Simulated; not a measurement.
# Li2Se (Fm-3m): the cell at rest

Aim: bring Li2Se (Fm-3m) to small forces and stress, as phonons need.

Program: an electronic-structure code. Level of theory: DFT LDA, scalar-relativistic, plane waves, PAW. Results are calculated unless marked as measured.

### Step 1. Set-up

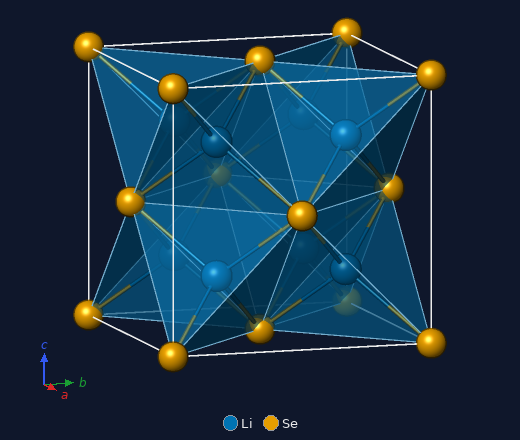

The starting structure, seen slightly off an axis (lithium blue, selenium orange). This picture shows the conventional cell, with its axes. Some periodic images of atoms are drawn too.

### Step 2. A coarse first look

First a cheap look: the gap decides the mesh and the occupations, the pressure tells how far the cell has to move.

Contents of input.yaml:

```yaml
crystal:
  lattice:
    - [0.0, 3.0025, 3.0025]
    - [3.0025, 0.0, 3.0025]
    - [3.0025, 3.0025, 0.0]
  atoms:
    - { symbol: Li, position: [0.25, 0.25, 0.25] }
    - { symbol: Li, position: [0.75, 0.75, 0.75] }
    - { symbol: Se, position: [0.0, 0.0, 0.0] }
kpoints:
  mp_grid: { grid: [6, 6, 6] }
hamiltonian:
  xc: lda
scf:
  occupations: { method: gaussian, width: 0.1 }
output:
  forces: true
  stress: true
  eigenvalues: true
```

Command:

```
> dft run input.yaml --threads 4 --pin off --max-ram 7168MiB --backend cpu --events-out ev --progress --plain --runs-dir out
```

Numbers of over 12 decimals in the logs are rounded to 6 here.

Output:

```text
Engine: dft, aarch64-unknown-linux-gnu
Pseudopotentials: kind: paw
Pseudopotential: Li, paw, valence charge 3, recommended cutoff 420 eV (normal), Li.paw
Pseudopotential: Se, paw, valence charge 16, recommended cutoff 420 eV (normal), Se.paw
Functional definition: SPW92
  exchange = slater_x
  correlation = pw_c
Crystal: 3 atoms, lattice volume = 54.135 Å³
Basis set: ecut = 420 eV, 1067 PW (Γ)
[...]
P = ⅓ Tr σ = -2.5966 GPa (-25.966 kbar)
--- Band table (eV; the first three rows and the last of 16) ---
  k-point 0: bands = [... 7 lower, -8.2789, 3.1736, 3.1736, 3.1736, 6.3627, 8.6559, 8.6559, 8.6559]
  k-point 1: bands = [... 7 lower, -8.1976, 2.1305, 3.0167, 3.0167, 7.1039, 9.0191, 9.0191, 9.2962]
  k-point 2: bands = [... 7 lower, -8.0217, 0.7786, 2.7521, 2.7521, 7.8455, 9.1695, 9.1695, 10.4685]
  k-point 15: bands = [... 7 lower, -7.8143, 1.0675, 1.4551, 1.4726, 7.2801, 10.1499, 10.5470, 12.3351]
[key lines of the parts left out:]
SCF converged after 6 iterations
Free energy (F): -5790.429196 eV
Fermi energy:    4.579561 eV
```

The job ended after 0.35 s (4 threads of Arm Neoverse V2, shared host; peak memory 0.29 GiB; 0.85 s of CPU time).

This step gave:

```
pressure           : -2.597 GPa
gap on the k-mesh  : 2.812 eV
volume per atom    : 18.05 Å³
direct gap on mesh : 3.189 eV
```

The coarse mesh shows a gap of 2.81 eV and a pressure of -2.6 GPa.

### Step 3. Relaxation

Harmonic phonons are second derivatives at a point where the forces vanish, and they are wanted at zero stress, so atoms and cell are relaxed first.

input.yaml, the sections that differ from step 2:

```yaml
kpoints:
  mp_grid: { grid: [8, 8, 8] }
scf:
  occupations: { method: gaussian, width: 0.02 }
output:
  forces: true
  stress: true
  eigenvalues: true
  write_density: true
  write_potential: true
  elf: true
  volumetric_format: npy
relax:
  adjacent_minimum: "off"
  f_tol: 0.005
  max_steps: 80
  cell: { stress_tol: 0.05 }
# crystal, hamiltonian: as in step 2
```

Output:

```text
[...]
Crystal: 3 atoms, lattice volume = 54.135 Å³
Basis set: ecut = 420 eV, 1067 PW (Γ)
Bands: 15, of which v1, the nominal top of the filled ones, is band 11 counted from 1 (10 counted from 0)
Symmetry: 48 space group operations
[...]
k-points: 29 of 512
[...]
SCF iter   1: F=—  HF=-5790.440002 eV  |F-HF|=—  |Δ(HF+E_count)|=         —  Δρ=5.32e-3  dr2=5.34e-3  ethr=1.77e-3  ⟨swp⟩=5.6  Hψ=2011  notcnv=0
[...]
SCF iter   6: F=-5790.429632 eV  HF=-5790.429632 eV  |F-HF|=1.59e-8  |Δ(HF+E_count)|=   1.23e-7  Δρ=2.32e-6  dr2=2.85e-9  ethr=3.48e-10  ⟨swp⟩=8.2  Hψ=2646  notcnv=0
SCF 1 converged in 6 iterations: F = -5790.429632 eV  dr2 = 2.85e-9
  Residual-converged pass: ⟨swp⟩=1.0  Hψ=551  notcnv=0  max |occ|·‖R‖ = 7.0e-9 eV (tolerance 1.0e-8 eV)  dr2=2.85e-9  dr2_onsite=2.02e-8  max |Δocc| = 0.0e0
[...]
relax step   1: F+E_penalty+E_count = -5790.42963186 eV  Δ(F+E_penalty+E_count) = +0.000e0 eV  max|allowed force component| = 1.079e-17 eV/Å  Δτ_max = 0.0000 Å  P = -2.599 GPa  Ω = 54.135 Å³  (6 SCF iters, dr2 threshold 1.00e-7 eV, accepted)
Crystal: 3 atoms, lattice volume = 50.487 Å³
Basis set: ecut = 420 eV, 965 PW (Γ)
[...]
iter 1 solved again at ethr=5.29e-6 eV; its pass at ethr=3.10e-3 eV (dr2=1.16e-3 eV) is discarded
[...]
SCF iter   4: F=-5790.464959 eV  HF=-5790.464960 eV  |F-HF|=2.93e-7  |Δ(HF+E_count)|=   8.21e-7  Δρ=1.78e-5  dr2=2.54e-7  ethr=1.36e-9  ⟨swp⟩=9.0  Hψ=3558  notcnv=0
SCF 2 converged in 4 iterations: F = -5790.464959 eV  dr2 = 2.54e-7
relax step   2: F+E_penalty+E_count = -5790.46495937 eV  Δ(F+E_penalty+E_count) = -3.533e-2 eV  max|allowed force component| = 6.862e-17 eV/Å  Δτ_max = 0.0000 Å  P = -0.340 GPa  Ω = 50.487 Å³  energy of the carried Pulay correction = +3.482e-4 eV  (4 SCF iters, dr2 threshold 3.00e-7 eV, accepted)
Crystal: 3 atoms, lattice volume = 49.980 Å³
Basis set: ecut = 420 eV, 941 PW (Γ)
[...]
SCF iter   3: F=-5790.465485 eV  HF=-5790.465486 eV  |F-HF|=2.13e-7  |Δ(HF+E_count)|=   4.55e-8  Δρ=1.12e-5  dr2=1.27e-7  ethr=1.32e-9  ⟨swp⟩=5.0  Hψ=2413  notcnv=0
SCF 3 converged in 3 iterations: F = -5790.465485 eV  dr2 = 1.27e-7
relax step   3: F+E_penalty+E_count = -5790.46548534 eV  Δ(F+E_penalty+E_count) = -5.260e-4 eV  max|allowed force component| = 8.250e-17 eV/Å  Δτ_max = 0.0000 Å  P = +0.043 GPa  Ω = 49.980 Å³  energy of the carried Pulay correction = +3.999e-4 eV  (3 SCF iters, dr2 threshold 2.89e-7 eV, accepted)
[...]
SCF iter   5: F=-5790.465093 eV  HF=-5790.465093 eV  |F-HF|=2.73e-12  |Δ(HF+E_count)|=  6.75e-10  Δρ=1.19e-7  dr2=1.93e-12  ethr=1.00e-12  ⟨swp⟩=4.0  Hψ=1767  notcnv=0
SCF 4 converged in 5 iterations: F = -5790.465093 eV  dr2 = 1.93e-12
relax step   4: F+E_penalty+E_count = -5790.46509279 eV  Δ(F+E_penalty+E_count) = +3.925e-4 eV  max|allowed force component| = 5.937e-17 eV/Å  Δτ_max = 0.0000 Å  P = +0.042 GPa  Ω = 49.980 Å³  stress off target by 4.18e-2 GPa  SCF on the basis re-selected at this cell (its energy is not comparable with the rows above)  (5 SCF iters)
basis re-selected at this cell: Δ(F+E_penalty+E_count) = +3.925e-4 eV, ΔP = -0.001 GPa vs the last step (what re-selecting the basis moved, of the pressure what is left beyond the Pulay correction that the steps carried, after the strain that the cell walked since its last selection, with what the two solves' SCF thresholds leave and, on support functions, any second-order correction that the steps lacked; it is no m [...]
SCF converged after 5 iterations
Free energy (F): -5790.465093 eV
[...]
Internal energy: -5790.465093 eV  (E = F + TS)
E sigma→0 (E₀):  -5790.465093 eV
Fermi energy:    5.213735 eV
[...]
--- Stress (GPa, compression-positive) ---
        0.041786      -0.000000      -0.000000
       -0.000000       0.041786      -0.000000
       -0.000000      -0.000000       0.041786
  P = ⅓ Tr σ = 0.0418 GPa (0.418 kbar)
--- Band table (eV; the first three rows and the last of 29) ---
  k-point 0: bands = [... 7 lower, -7.8284, 3.8425, 3.8425, 3.8425, 7.3782, 9.3551, 9.3551, 9.3551]
  k-point 1: bands = [... 7 lower, -7.7739, 3.1143, 3.7349, 3.7349, 7.8755, 9.6054, 9.6054, 9.8069]
  k-point 2: bands = [... 7 lower, -7.6345, 1.8943, 3.5073, 3.5073, 8.5079, 9.9383, 9.9383, 10.8609]
  k-point 28: bands = [... 7 lower, -7.2814, 1.7489, 1.7489, 1.8240, 8.9793, 10.2641, 12.1025, 12.1025]
--- Relaxed structure (3 steps of the walk, 3 accepted, 1 SCFs on fresh bases) ---
  F+E_penalty+E_count = -5790.46509279 eV   max|allowed force component| = 5.937e-17 eV/Å   (the final SCF, on the basis selected at the relaxed cell)
  cell:  # Å, volume = 49.9803 Å³
    - [0, 2.923634, 2.923634]
    - [2.923634, 0, 2.923634]
    - [2.923634, 2.923634, 0]
  atoms:
    - { symbol: Li, position: [0.250000, 0.250000, 0.250000] }
    - { symbol: Li, position: [0.750000, 0.750000, 0.750000] }
    - { symbol: Se, position: [0, 0, 0] }
```

Wall time 1.7 s (4 threads); peak memory 0.33 GiB; 5.4 s of CPU time.

Step by step:

| step | energy less that of the first step (eV) | largest force component (eV/Å) | pressure (GPa) | volume (Å³) |
| --- | --- | --- | --- | --- |
| 1 | 0.0000 | 0.0000 | -2.60 | 54.14 |
| 2 | -0.0353 | 0.0000 | -0.34 | 50.49 |
| 3 | -0.0359 | 0.0000 | 0.04 | 49.98 |
| 4* | -0.0355 | 0.0000 | 0.04 | 49.98 |

Relaxation steps marked * repeat the geometry before them on a plane-wave basis chosen anew for their cell, so energy and pressure can jump there.

The run keeps the 48 symmetry operations that it works with, so distortions that break them were not tested.

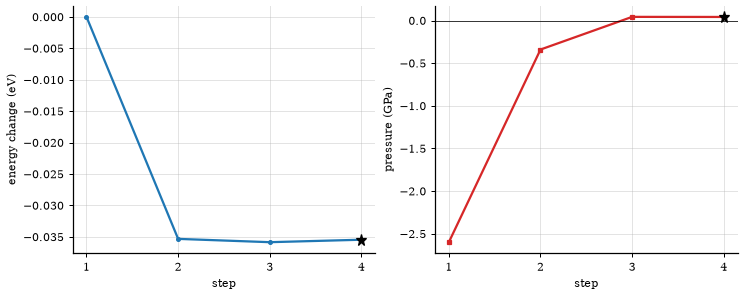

Energy and pressure along the relaxation. Stars mark steps on a basis chosen anew.

| conventional cell, symmetrised | before | after | change |
| --- | --- | --- | --- |
| a (Å) | 6.005 | 5.847 | -2.6 % |
| b (Å) | 6.005 | 5.847 | -2.6 % |
| c (Å) | 6.005 | 5.847 | -2.6 % |
| volume (Å³/atom) | 18.05 | 16.66 | -7.7 % |

Final coordinates:

```
Li Se
1.0
     0.00000    2.92363    2.92363
     2.92363    0.00000    2.92363
     2.92363    2.92363    0.00000
Li Se
2 1
Direct
  0.25000 0.25000 0.25000
  0.75000 0.75000 0.75000
  0.00000 0.00000 0.00000
```

Numbers from this step:

```
pressure           : 0.04179 GPa
gap on the k-mesh  : 2.742 eV
volume per atom    : 16.66 Å³
direct gap on mesh : 3.536 eV
```

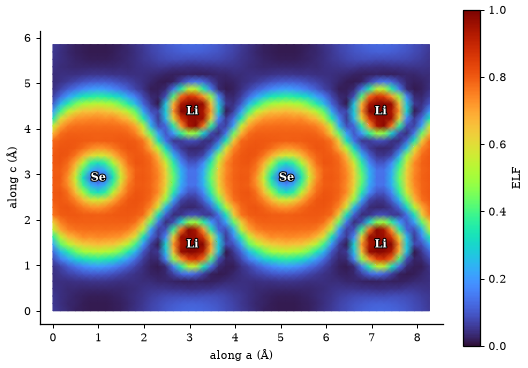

ELF in the ac plane of a cell with a along [110], b along [-110] and c along [001] of the cube at fractional y = 0.000, with atoms of Li and Se within 0.2 Å of it. It is the smooth field of the valence electrons, not physical close to the nuclei. The map starts off the cell's origin, so that atoms lie inside it.

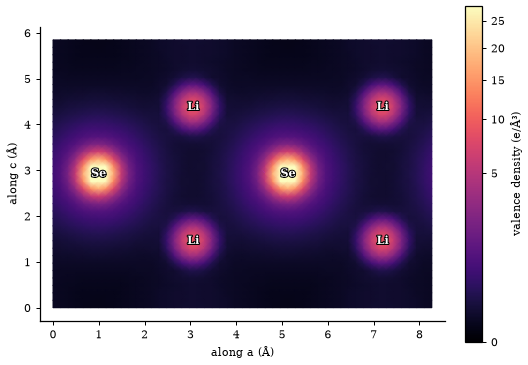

Valence density in the ac plane of a cell with a along [110], b along [-110] and c along [001] of the cube at fractional y = 0.000, with atoms of Li and Se within 0.2 Å of it. It is the smooth field of the valence electrons, not physical close to the nuclei. The map starts off the cell's origin, so that atoms lie inside it. The colour scale is stretched toward low values.

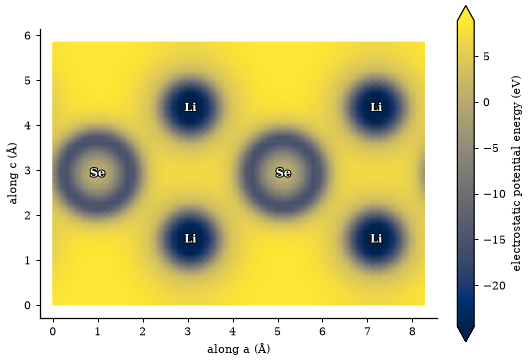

Electrostatic potential energy in the ac plane of a cell with a along [110], b along [-110] and c along [001] of the cube at fractional y = 0.000, with atoms of Li and Se within 0.2 Å of it. With pseudopotentials it is smooth inside the atoms' cores, unlike the true potential. The map starts off the cell's origin, so that atoms lie inside it.

In this step the volume went from 18.05 to 16.66 Å³/atom.

### Step 4. Relaxing to small forces for the phonons

Phonons need a cell at rest on their own settings, so the relaxation is repeated with tight tolerances on forces and stress, using the mesh and the filling of the phonon run that follows.

Contents of input.yaml:

```yaml
crystal:
  lattice:
    - [0.0, 2.9236344406, 2.9236344406]
    - [2.9236344406, 0.0, 2.9236344406]
    - [2.9236344406, 2.9236344406, 0.0]
  atoms:
    - { symbol: Li, position: [0.25, 0.25, 0.25] }
    - { symbol: Li, position: [0.75, 0.75, 0.75] }
    - { symbol: Se, position: [0.0, 0.0, 0.0] }
kpoints:
  mp_grid: { grid: [8, 8, 8] }
hamiltonian:
  xc: lda
scf:
  occupations: { method: fixed }
output:
  forces: true
  stress: true
  eigenvalues: true
relax:
  adjacent_minimum: "off"
  f_tol: 0.001
  max_steps: 60
  cell: { stress_tol: 0.01 }
```

Output:

```text
[...]
Crystal: 3 atoms, lattice volume = 49.980 Å³
Basis set: ecut = 420 eV, 941 PW (Γ)
Bands: 15, of which v1, the nominal top of the filled ones, is band 11 counted from 1 (10 counted from 0)
Symmetry: 48 space group operations
[...]
k-points: 29 of 512
[...]
k-point 28: bands = [... 7 lower, -7.2873, 1.7434, 1.7434, 1.8191, 8.9707, 10.2541, 12.0918, 12.0918]
--- Relaxed structure (2 steps of the walk, 2 accepted, 1 SCFs on fresh bases) ---
[...]
cell:  # Å, volume = 50.0227 Å³
    - [0, 2.924460, 2.924460]
    - [2.924460, 0, 2.924460]
    - [2.924460, 2.924460, 0]
  atoms:
    - { symbol: Li, position: [0.25, 0.25, 0.25] }
    - { symbol: Li, position: [0.750000, 0.750000, 0.750000] }
    - { symbol: Se, position: [0, 0, 0] }
[key lines of the parts left out:]
SCF converged after 4 iterations
Free energy (F): -5790.465096 eV
Fermi energy:    3.835072 eV
P = ⅓ Tr σ = 0.0091 GPa (0.091 kbar)
```

Run time: 1.2 s. Hardware: 4 threads; peak memory 0.32 GiB; 3.6 s of CPU time.

Little changed from the start: no atom moved by 0.005 Å and no cell edge by 0.1 %.

This step gave:

```yaml
pressure: 0.009058 GPa
gap_on_the_k_mesh: 2.743 eV
volume_per_atom: 16.67 Å³
direct_gap_on_mesh: 3.532 eV
```

The forces vanish by symmetry and the pressure is 0.009 GPa, within the tolerances set. The cell now holds 16.67 Å³/atom.

### Step 5. Results

```json
{
 "space group after relaxation (within 0.01 Å)": "Fm-3m",
 "lattice constant a": "5.849 Å",
 "lattice constant b": "5.849 Å",
 "lattice constant c": "5.849 Å",
 "volume per atom": "16.7 Å³",
 "gap on the k-mesh": "2.74 eV"
}
```

**Reading.** The forces vanish by symmetry and the pressure is 0.009 GPa, within the tolerances set. The cell now holds 16.67 Å³/atom. The relaxation keeps the symmetry of its start, so it says nothing on stability against lower symmetry.

[Logs are printed without paths, hosts, clocks, repeated set-up lines and the standing remarks that a program may print on its own settings, such as how far it seeks lower states.]

[Hosts, paths, dates, database ids (printed as entryN), source tags and the programs' standing remarks are cut or masked in the printed files.]
